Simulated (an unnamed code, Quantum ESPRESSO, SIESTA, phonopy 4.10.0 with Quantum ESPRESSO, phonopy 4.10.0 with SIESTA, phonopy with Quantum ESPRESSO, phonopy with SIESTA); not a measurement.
## ZrO2 (Cubic zirconia): what a setting does to phonons from forces

Which setting is enough for the force constants of ZrO2 (Cubic zirconia)?

Main program and level: Quantum ESPRESSO 7.5; DFT PBE, scalar-relativistic, plane waves, JTH PAW pseudopotentials (first level).

The database entry behind the starting cell differs from later determinations by our own check (about 0.5 % short), so it need not match the best structure at ambient conditions.

### 1. The structure

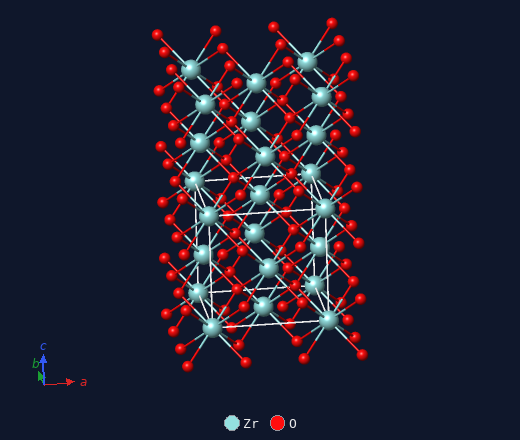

Start, viewed slightly off an axis; zirconium light teal, oxygen red. 1×1×2 cells are drawn. This picture shows the conventional cell, with its axes. Some periodic images of atoms are drawn too.

### 2. A first look

A cheap run with smearing and empty bands tells whether the crystal has a gap, which sets the smearing width and the k meshes later on.

This step: DFT PBE, scalar-relativistic, plane waves, PAW; PAW set soft_1 (unnamed code).

Input file input.yaml:

```yaml
crystal:
  lattice:
    - [-2.535, 0.0, 2.535]
    - [0.0, 2.535, 2.535]
    - [-2.535, 2.535, 0.0]
  atoms:
    - { symbol: Zr, position: [0.0, 0.0, 0.0] }
    - { symbol: O, position: [0.75, 0.75, 0.75] }
    - { symbol: O, position: [0.25, 0.25, 0.25] }
kpoints:
  mp_grid: { grid: [6, 6, 6] }
hamiltonian:
  xc: pbe
  pseudopotentials: { kind: paw, paw: { folder: soft_1 } }
scf:
  occupations: { method: gaussian, width: 0.1 }
output:
  forces: true
  stress: true
  eigenvalues: true
```

Run with:

```sh
$ dft run input.yaml --threads 2 --pin off --max-ram 5120MiB --backend cpu --events-out ev --progress --plain --runs-dir out
```

Numbers of over 12 decimals in the logs are rounded to 6 here.

Log:

```text
Engine: dft, aarch64-unknown-linux-gnu
Pseudopotentials: kind: paw
Pseudopotential: Zr, paw, valence charge 12, recommended cutoff 420 eV (normal), soft_1/Zr.paw
Pseudopotential: O, paw, valence charge 6, recommended cutoff 420 eV (normal), soft_1/O.paw
Functional definition: PBE
  parameter kappa = 0.804
  parameter beta = 0.066725
  exchange = pbe_x(kappa = kappa, mu = beta*pi^2/3)
  correlation = pbe_c(beta = beta)
Crystal: 3 atoms, lattice volume = 32.581 Å³
Basis set: ecut = 420 eV, 609 PW (Γ), exchange–correlation on 48×48×48 points (8 copies of the dense FFT grid, shifted against one another)
Bands: 16, of which v1, the nominal top of the filled ones, is band 12 counted from 1 (11 counted from 0)
Symmetry: 48 space group operations
Space group: Fm-3m (ITA 225), of the structure as read, at distance tolerance 3.2e-5 Å
k-points: 16 of 216
Non-local potential: Zr, projectors of the file, l = 0: 3, l = 1: 2, l = 2: 2, l = 3: 1
[...]
E_ewald      = -1845.751294
  E_smearing   = -0.000000  (= −TS)
  E_closure    = 0.000000  (closes the sum)
  Σ components = -5323.835838   (vs F -5323.835838, Δ=0.00e0)
--- Forces (eV/Å), atoms counted from 1 ---
  atom   1  Zr     0.00000000     0.00000000    -0.00000000
  atom   2  O     -0.00000000     0.00000000    -0.00000000
  atom   3  O      0.00000000     0.00000000     0.00000000
  max |Σ_I F_I| component: 4.63e-18 eV/Å
--- Stress (GPa, compression-positive) ---
        6.754355      -0.000000      -0.000000
       -0.000000       6.754355      -0.000000
       -0.000000      -0.000000       6.754355
  P = ⅓ Tr σ = 6.7544 GPa (67.544 kbar)
--- Band table (eV; the first three rows and the last of 16) ---
  k-point 0: bands = [... 8 lower, 6.9944, 11.7582, 11.7582, 11.7582, 15.6898, 15.6898, 18.9596, 21.8023]
  k-point 1: bands = [... 8 lower, 7.7208, 11.1552, 11.3070, 11.3070, 16.1419, 16.1419, 19.5614, 21.1292]
  k-point 2: bands = [... 8 lower, 9.1103, 10.2120, 10.7583, 10.7583, 16.4663, 16.4663, 18.6925, 20.9509]
  k-point 15: bands = [... 8 lower, 9.5015, 10.3167, 10.8617, 12.1441, 16.5666, 17.0441, 18.4184, 19.0752]
[key lines of the parts left out:]
SCF converged after 6 iterations
Free energy (F): -5323.835838 eV
Fermi energy:    13.992620 eV
```

The job ended after 0.81 s (2 threads of Arm Neoverse V2, shared host; peak memory 0.26 GiB; 1 s of CPU time).

Numbers from this step:

| Quantity | Value |
| --- | --- |
| pressure | 6.754 GPa |
| gap on the k-mesh | 3.396 eV |
| volume per atom | 10.86 Å³ |

A gap of 3.4 eV opens on this mesh, so the crystal is taken as an insulator; the start stands at 6.8 GPa.

### 3. Relaxing the cell, Quantum ESPRESSO PBE

A level has its own equilibrium cell, which is sought here; levels that aren't relaxed below take the first one's cell. Plane waves with JTH PAW potentials: the basis doesn't move with the atoms and converges with the cutoff.

This step: DFT PBE, scalar-relativistic, plane waves, JTH PAW pseudopotentials (Quantum ESPRESSO 7.5).

Input file relax.py:

```python
import os
import numpy as np
from ase.io import read, write
from ase.calculators.espresso import Espresso, EspressoProfile
from ase.constraints import FixSymmetry
from ase.optimize import BFGS
from ase.filters import FrechetCellFilter

def calculator(label):
    return Espresso(profile=EspressoProfile(command='mpirun -n 2 pw.x -nk 2', pseudo_dir=os.path.abspath('pseudo')), directory=label,
                    pseudopotentials={'Zr': 'Zr.upf', 'O': 'O.upf'}, kpts=(6, 6, 6),
                    input_data=dict(ecutwfc=68.0, ecutrho=340.0, occupations='smearing', smearing='gaussian', degauss=0.002, conv_thr=1e-10,
                                    mixing_beta=0.7, electron_maxstep=200, tprnfor=True, tstress=True))

atoms = read('POSCAR')
atoms.set_constraint(FixSymmetry(atoms, symprec=1e-3))
atoms.calc = calculator('relax')
opt = BFGS(FrechetCellFilter(atoms), trajectory='relax.traj')
if not opt.run(fmax=0.002, steps=80):
    raise RuntimeError('relaxation not converged')
print('cell', atoms.cell.cellpar().round(4), 'volume per atom', round(atoms.get_volume() / len(atoms), 4))
```

Input file POSCAR:

```
Zr O 
 1.0000000000000000
    -2.5350000000000001    0.0000000000000000    2.5350000000000001
     0.0000000000000000    2.5350000000000001    2.5350000000000001
    -2.5350000000000001    2.5350000000000001    0.0000000000000000
 Zr  O  
   1   2
Direct
 -0.0000000000000000  0.0000000000000000 -0.0000000000000000
  0.7500000000000000  0.7500000000000000  0.7500000000000000
  0.2500000000000000  0.2500000000000000  0.2500000000000000
```

Run with:

```sh
$ python relax.py
```

Log:

```text
[clock times left out]
Step          Energy          fmax
BFGS:    0    -5319.868311        0.417327
BFGS:    1    -5319.875052        0.314265
BFGS:    2    -5319.884754        0.008846
BFGS:    3    -5319.884761        0.000000
cell [ 3.6146  3.6146  3.6146 60.     60.     60.    ] volume per atom 11.1315
```

Hardware: 2 MPI ranks.

Step by step:

```csv
step,energy less that of the first step (eV),volume (Å³)
1,0.0000,32.58
2,-0.0067,32.78
3,-0.0164,33.38
4,-0.0165,33.39
```

```
conventional cell, symmetrised  before  after  change
                         a (Å)   5.070  5.112  +0.8 %
                         b (Å)   5.070  5.112  +0.8 %
                         c (Å)   5.070  5.112  +0.8 %
              volume (Å³/atom)   10.86  11.13  +2.5 %
```

The relaxed structure:

```
Zr O
1.0
    -2.55593    0.00000    2.55593
     0.00000    2.55593    2.55593
    -2.55593    2.55593    0.00000
Zr O
1 2
Cartesian
  0.0000 0.0000 0.0000
  -3.8339 3.8339 3.8339
  -1.2780 1.2780 1.2780
```

Worked out from the results:

- volume per atom: 11.13 Å³

The cutoff is raised for this step, since the stress converges more slowly than the forces and a low one would shrink the cell.

### 4. Forces on displaced atoms, Quantum ESPRESSO PBE (own cell)

At the zone centre all cells move alike, so single atoms of the unit cell are moved, by 0.02 Å along the few directions that symmetry leaves unlike. A plane-wave run of another program serves as the yardstick of the series.

Input file forces.py:

```python
import os
import numpy as np
from ase.io import read, write
from ase.calculators.espresso import Espresso, EspressoProfile
from glob import glob

def calculator(label):
    return Espresso(profile=EspressoProfile(command='mpirun -n 2 pw.x -nk 2', pseudo_dir=os.path.abspath('pseudo')), directory=label,
                    pseudopotentials={'Zr': 'Zr.upf', 'O': 'O.upf'}, kpts=(6, 6, 6),
                    input_data=dict(ecutwfc=50.0, ecutrho=250.0, occupations='smearing', smearing='gaussian', degauss=0.002, conv_thr=1e-10,
                                    mixing_beta=0.7, electron_maxstep=200, tprnfor=True, tstress=False))

forces = []
for name in sorted(glob('POSCAR-*')):
    atoms = read(name, format='vasp')
    atoms.calc = calculator(name.replace('POSCAR', 'disp'))
    forces.append(atoms.get_forces())
    print(name, 'energy', round(atoms.get_potential_energy(), 6), 'eV  largest force', round(float(abs(forces[-1]).max()), 5), 'eV/A', flush=True)
np.save('forces.npy', np.array(forces))
```

Input file POSCAR:

```
Zr O 
 1.0000000000000000
    -2.5559299999999996    0.0000000000000000    2.5559299999999996
     0.0000000000000000    2.5559299999999996    2.5559299999999996
    -2.5559299999999996    2.5559299999999996    0.0000000000000000
 Zr  O  
   1   2
Direct
 -0.0000000000000000  0.0000000000000000 -0.0000000000000000
  0.7500000000000000  0.7500000000000000  0.7500000000000000
  0.2500000000000000  0.2500000000000000  0.2500000000000000
```

Input file displace.py:

```python
import phonopy
from phonopy.interface.calculator import read_crystal_structure, write_supercells_with_displacements

cell, info = read_crystal_structure('POSCAR', interface_mode='vasp')
ph = phonopy.Phonopy(cell, supercell_matrix=[1, 1, 1], primitive_matrix='P')
ph.generate_displacements(distance=0.02)
write_supercells_with_displacements('vasp', ph.supercell, ph.supercells_with_displacements)
ph.save('phonopy_disp.yaml')
print(len(ph.supercells_with_displacements), 'displaced supercells of', len(ph.supercell), 'atoms')
```

Run with:

```sh
$ python displace.py
$ python forces.py
```

Log:

```text
POSCAR-001 energy -5319.834878 eV  largest force 0.05948 eV/A
POSCAR-002 energy -5319.833726 eV  largest force 0.14076 eV/A
```

The largest force components lie between 0.059 and 0.14 eV/Å. The forces are taken at 50 Ry, well under the cutoff of the relaxation, so they carry a larger basis error.

### 5. From forces to phonons, Quantum ESPRESSO PBE (own cell)

Forces over shifts give the constants, symmetry fills in the rest, and the drift of the forces is removed so that the acoustic modes vanish at Γ.

Input file phonons.py:

```python
import numpy as np
import phonopy

ph = phonopy.load('phonopy_disp.yaml', produce_fc=False, is_nac=False)
f = np.load('forces.npy')
ph.forces = f - f.mean(axis=1, keepdims=True)
ph.produce_force_constants()
ph.symmetrize_force_constants()
ph.run_qpoints([[0, 0, 0]])
print('THz', np.round(ph.qpoints.frequencies[0], 3))
ph.set_irreps([0, 0, 0], degeneracy_tolerance=0.05)
ph.show_irreps()
```

Run with:

```sh
$ python phonons.py
```

Log:

```text
THz [-0.    -0.     0.     6.586  6.586  6.586 16.493 16.493 16.493]

-------------------------------
  Irreducible representations
-------------------------------
q-point: [0. 0. 0.]
Point group: m-3m
Point group at q-point: m-3m

Original rotation matrices:

     1         2         3         4         5         6
 --------  --------  --------  --------  --------  --------
  1  0  0  -1  0  0   1  1  1  -1 -1 -1   0  1  0   0 -1  0
  0  1  0   0 -1  0   0  0 -1   0  0  1   1  0  0  -1  0  0
  0  0  1   0  0 -1  -1  0  0   1  0  0  -1 -1 -1   1  1  1

     7         8         9        10        11        12
 --------  --------  --------  --------  --------  --------
  0  0 -1   0  0  1   0  0  1   0  0 -1  -1  0  0   1  0  0
  1  1  1  -1 -1 -1  -1 -1 -1   1  1  1   0 -1  0   0  1  0
  0 -1  0   0  1  0   1  0  0  -1  0  0   1  1  1  -1 -1 -1

    13        14        15        16        17        18
 --------  --------  --------  --------  --------  --------
 -1 -1 -1   1  1  1   0 -1  0   0  1  0   0  0  1   0  0 -1
  0  0  1   0  0 -1  -1  0  0   1  0  0   0  1  0   0 -1  0
  0  1  0   0 -1  0   0  0 -1   0  0  1  -1 -1 -1   1  1  1

    19        20        21        22        23        24
 --------  --------  --------  --------  --------  --------
 -1  0  0   1  0  0  -1 -1 -1   1  1  1   0 -1  0   0  1  0
  0  0 -1   0  0  1   1  0  0  -1  0  0   1  1  1  -1 -1 -1
  0 -1  0   0  1  0   0  0  1   0  0 -1  -1  0  0   1  0  0

    25        26        27        28        29        30
 --------  --------  --------  --------  --------  --------
  1  0  0  -1  0  0   1  1  1  -1 -1 -1   0  1  0   0 -1  0
 -1 -1 -1   1  1  1   0 -1  0   0  1  0   0  0  1   0  0 -1
  0  1  0   0 -1  0   0  0 -1   0  0  1   1  0  0  -1  0  0

    31        32        33        34        35        36
 --------  --------  --------  --------  --------  --------
  0  0 -1   0  0  1  -1 -1 -1   1  1  1   0 -1  0   0  1  0
[...]
37        38        39        40        41        42
 --------  --------  --------  --------  --------  --------
[...]
43        44        45        46        47        48
 --------  --------  --------  --------  --------  --------
[...]
Transformation matrix:

-0.500  0.000 -0.500
 0.000  0.500  0.500
 0.500  0.500  0.000

Rotation matrices after transformation matrix:

     E         i        C4        S4       C4^2       sgh
 --------  --------  --------  --------  --------  --------
[...]
C4        S4       C4^2       sgh       C2        sgd
 --------  --------  --------  --------  --------  --------
[...]
C4^2       sgh       C2        sgd       C3        S6
 --------  --------  --------  --------  --------  --------
[...]
C2        sgd       C3        S6        C4        S4
 --------  --------  --------  --------  --------  --------
[...]
C3        S6        C2        sgd       C3        S6
 --------  --------  --------  --------  --------  --------
[...]
C4        S4        C3        S6        C4        S4
 --------  --------  --------  --------  --------  --------
[...]
0  1  0   0 -1  0   0  0  1   0  0 -1   0  0  1   0  0 -1
  1  0  0  -1  0  0   1  0  0  -1  0  0   0 -1  0   0  1  0

    C3        S6        C2        sgd       C3        S6
 --------  --------  --------  --------  --------  --------
  0 -1  0   0  1  0  -1  0  0   1  0  0   0 -1  0   0  1  0
  0  0  1   0  0 -1   0  0  1   0  0 -1   0  0 -1   0  0  1
 -1  0  0   1  0  0   0  1  0   0 -1  0   1  0  0  -1  0  0

    C2        sgd       C3        S6        C4        S4
 --------  --------  --------  --------  --------  --------
 -1  0  0   1  0  0   0  1  0   0 -1  0   1  0  0  -1  0  0
  0  0 -1   0  0  1   0  0 -1   0  0  1   0  0 -1   0  0  1
  0 -1  0   0  1  0  -1  0  0   1  0  0   0  1  0   0 -1  0

Character table:

  1 (  -0.000): T1u
    ( 3,   0.0) ( 3, 180.0) ( 1,   0.0) ( 1, 180.0) ( 1, 180.0) ( 1,   0.0)
    ( 1,   0.0) ( 1, 180.0) ( 1, 180.0) ( 1,   0.0) ( 1, 180.0) ( 1,   0.0)
    ( 1, 180.0) ( 1,   0.0) ( 1, 180.0) ( 1,   0.0) ( 0,   0.0) ( 0,   0.0)
    ( 1, 180.0) ( 1,   0.0) ( 0,   0.0) ( 0,   0.0) ( 1,   0.0) ( 1, 180.0)
    ( 0,   0.0) ( 0,   0.0) ( 1, 180.0) ( 1,   0.0) ( 0,   0.0) ( 0,   0.0)
    ( 1,   0.0) ( 1, 180.0) ( 0,   0.0) ( 0,   0.0) ( 1,   0.0) ( 1, 180.0)
    ( 0,   0.0) ( 0,   0.0) ( 1, 180.0) ( 1,   0.0) ( 0,   0.0) ( 0,   0.0)
    ( 1, 180.0) ( 1,   0.0) ( 0,   0.0) ( 0,   0.0) ( 1,   0.0) ( 1, 180.0)

  4 (   6.586): T1u
    ( 3,   0.0) ( 3, 180.0) ( 1,   0.0) ( 1, 180.0) ( 1, 180.0) ( 1,   0.0)
    ( 1,   0.0) ( 1, 180.0) ( 1, 180.0) ( 1,   0.0) ( 1, 180.0) ( 1,   0.0)
    ( 1, 180.0) ( 1,   0.0) ( 1, 180.0) ( 1,   0.0) ( 0,   0.0) ( 0,   0.0)
    ( 1, 180.0) ( 1,   0.0) ( 0,   0.0) ( 0,   0.0) ( 1,   0.0) ( 1, 180.0)
    ( 0,   0.0) ( 0,   0.0) ( 1, 180.0) ( 1,   0.0) ( 0,   0.0) ( 0,   0.0)
    ( 1,   0.0) ( 1, 180.0) ( 0,   0.0) ( 0,   0.0) ( 1,   0.0) ( 1, 180.0)
    ( 0,   0.0) ( 0,   0.0) ( 1, 180.0) ( 1,   0.0) ( 0,   0.0) ( 0,   0.0)
    ( 1, 180.0) ( 1,   0.0) ( 0,   0.0) ( 0,   0.0) ( 1,   0.0) ( 1, 180.0)

  7 (  16.493): T2g
    ( 3,   0.0) ( 3,   0.0) ( 1, 180.0) ( 1, 180.0) ( 1, 180.0) ( 1, 180.0)
    ( 1, 180.0) ( 1, 180.0) ( 1, 180.0) ( 1, 180.0) ( 1,   0.0) ( 1,   0.0)
    ( 1, 180.0) ( 1, 180.0) ( 1,   0.0) ( 1,   0.0) ( 0,   0.0) ( 0,   0.0)
    ( 1,   0.0) ( 1,   0.0) ( 0,   0.0) ( 0,   0.0) ( 1, 180.0) ( 1, 180.0)
    ( 0,   0.0) ( 0,   0.0) ( 1,   0.0) ( 1,   0.0) ( 0,   0.0) ( 0,   0.0)
    ( 1, 180.0) ( 1, 180.0) ( 0,   0.0) ( 0,   0.0) ( 1, 180.0) ( 1, 180.0)
    ( 0,   0.0) ( 0,   0.0) ( 1,   0.0) ( 1,   0.0) ( 0,   0.0) ( 0,   0.0)
    ( 1,   0.0) ( 1,   0.0) ( 0,   0.0) ( 0,   0.0) ( 1, 180.0) ( 1, 180.0)
```

Numbers from this step:

```yaml
highest_optical_zone_centre_mode_no_lo_to_term: 550.1 cm⁻¹
lowest_optical_zone_centre_mode: 219.7 cm⁻¹
```

No LO-TO term; unit eigenvectors of the mass-weighted matrix. The modes at Γ (shares of kinetic energy by element, %):

```csv
mode,frequency (cm⁻¹),symmetry,Zr %,O %
1,0.0,T1u,74,26
2,0.0,T1u,74,26
3,0.0,T1u,74,26
4,219.7,T1u,26,74
5,219.7,T1u,26,74
6,219.7,T1u,26,74
7,550.1,T2g,0,100
8,550.1,T2g,0,100
9,550.1,T2g,0,100
```

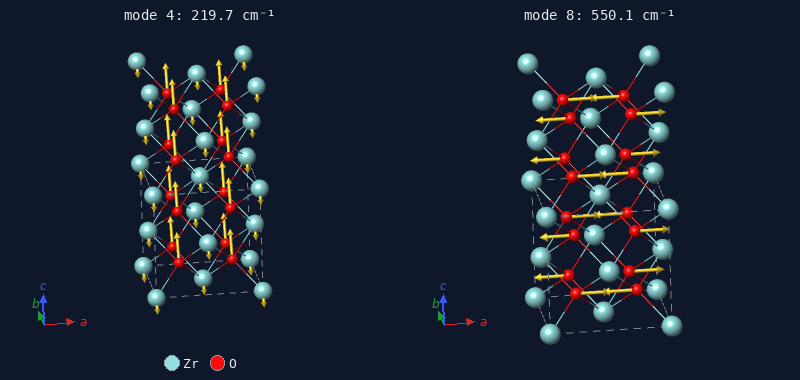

Displacement patterns of modes 4 and 8 at Γ; arrows are exaggerated. 1×1×2 conventional cells are drawn. Some periodic images of atoms are drawn too.

The lowest optical mode at Γ lies at 220 cm⁻¹.

### 6. Displaced cells, cutoff 600 Ry

The cutoff sets the plane-wave basis or, with atomic orbitals, the real-space grid on which the energy ripples as atoms move; second derivatives magnify both errors, so it is scanned. Strictly confined atomic orbitals (DZP) keep the basis small; forces then carry an error of the basis and a ripple from the real-space grid.

This step: DFT PBE, numerical atomic orbitals (DZP), PseudoDojo norm-conserving pseudopotentials converted to PSML (SIESTA 5.4.2).

Input file forces.py:

```python
import os
import numpy as np
from ase.io import read, write
from ase.units import Rydberg
from ase.calculators.siesta import Siesta
from ase.calculators.siesta.parameters import Species
from glob import glob

def calculator(label):
    return Siesta(label='siesta', directory=label, command='mpirun -n 2 siesta < PREFIX.fdf > PREFIX.out', xc='PBE', basis_set='DZP',
                  energy_shift=0.005 * Rydberg, mesh_cutoff=600 * Rydberg, spin='non-polarized', pseudo_path=os.path.abspath('pseudo'), symlink_pseudos=True,
                  species=[Species(symbol=e, basis_set='DZP', pseudopotential=e + '.psml') for e in ['Zr', 'O']],
                  fdf_arguments={'kgrid.MonkhorstPack': ['6 0 0 0.0', '0 6 0 0.0', '0 0 6 0.0'], 'SCF.DM.Tolerance': 1e-6, 'MaxSCFIterations': 200, 'SCF.MustConverge': True,
                                 'ElectronicTemperature': '0.01 eV', 'SCF.Mixer.Weight': 0.2, 'SCF.Mixer.History': 8, 'Diag.ParallelOverK': True})

forces = []
for name in sorted(glob('POSCAR-*')):
    atoms = read(name, format='vasp')
    atoms.calc = calculator(name.replace('POSCAR', 'disp'))
    forces.append(atoms.get_forces())
    print(name, 'energy', round(atoms.get_potential_energy(), 6), 'eV  largest force', round(float(abs(forces[-1]).max()), 5), 'eV/A', flush=True)
np.save('forces.npy', np.array(forces))
```

POSCAR is that of step 4.

displace.py is that of step 4.

Run with:

```sh
$ python displace.py
$ python forces.py
```

Log:

```text
POSCAR-001 energy -2282.118596 eV  largest force 0.09104 eV/A
POSCAR-002 energy -2282.117614 eV  largest force 0.15907 eV/A
```

Hardware: 2 MPI ranks.

The largest force components lie between 0.091 and 0.16 eV/Å.

### 7. Force constants by phonopy, cutoff 600 Ry

phonons.py is that of step 5.

Run with:

```sh
$ python phonons.py
```

Log:

```text
THz [-0.     0.     0.     8.088  8.088  8.088 17.155 17.155 17.155]

-------------------------------
  Irreducible representations
-------------------------------
q-point: [0. 0. 0.]
Point group: m-3m
Point group at q-point: m-3m

Original rotation matrices:

     1         2         3         4         5         6
 --------  --------  --------  --------  --------  --------
  1  0  0  -1  0  0   1  1  1  -1 -1 -1   0  1  0   0 -1  0
  0  1  0   0 -1  0   0  0 -1   0  0  1   1  0  0  -1  0  0
  0  0  1   0  0 -1  -1  0  0   1  0  0  -1 -1 -1   1  1  1

     7         8         9        10        11        12
 --------  --------  --------  --------  --------  --------
[...]
13        14        15        16        17        18
 --------  --------  --------  --------  --------  --------
[...]
37        38        39        40        41        42
[...]
43        44        45        46        47        48
[...]
Transformation matrix:

-0.500  0.000 -0.500
 0.000  0.500  0.500
 0.500  0.500  0.000

[...]
C4        S4       C4^2       sgh       C2        sgd
[...]
C4^2       sgh       C2        sgd       C3        S6
[...]
C2        sgd       C3        S6        C4        S4
[...]
C3        S6        C2        sgd       C3        S6
[...]
C4        S4        C3        S6        C4        S4
[...]
C3        S6        C2        sgd       C3        S6
 --------  --------  --------  --------  --------  --------
[...]
C2        sgd       C3        S6        C4        S4
 --------  --------  --------  --------  --------  --------
[...]
0  0 -1   0  0  1   0  0 -1   0  0  1   0  0 -1   0  0  1
  0 -1  0   0  1  0  -1  0  0   1  0  0   0  1  0   0 -1  0

Character table:

  1 (  -0.000): T1u
    ( 3,   0.0) ( 3, 180.0) ( 1,   0.0) ( 1, 180.0) ( 1, 180.0) ( 1,   0.0)
    ( 1,   0.0) ( 1, 180.0) ( 1, 180.0) ( 1,   0.0) ( 1, 180.0) ( 1,   0.0)
    ( 1, 180.0) ( 1,   0.0) ( 1, 180.0) ( 1,   0.0) ( 0,   0.0) ( 0,   0.0)
[...]
4 (   8.088): T1u
[...]
7 (  17.155): T2g
[...]
( 0,   0.0) ( 0,   0.0) ( 1,   0.0) ( 1,   0.0) ( 0,   0.0) ( 0,   0.0)
    ( 1,   0.0) ( 1,   0.0) ( 0,   0.0) ( 0,   0.0) ( 1, 180.0) ( 1, 180.0)
```

The highest optical mode goes from 550 cm⁻¹ in the first run to 572 cm⁻¹ in the same cell.

[end of part 1 of 3]

[Host names and launcher messages were left out of these logs when they were recorded.]

[Logs are printed without paths, hosts, clocks, repeated set-up lines and the standing remarks that a program may print on its own settings, such as how far it seeks lower states.]

[Hosts, paths, dates, database ids (printed as entryN), source tags and the programs' standing remarks are cut or masked in the printed files.]
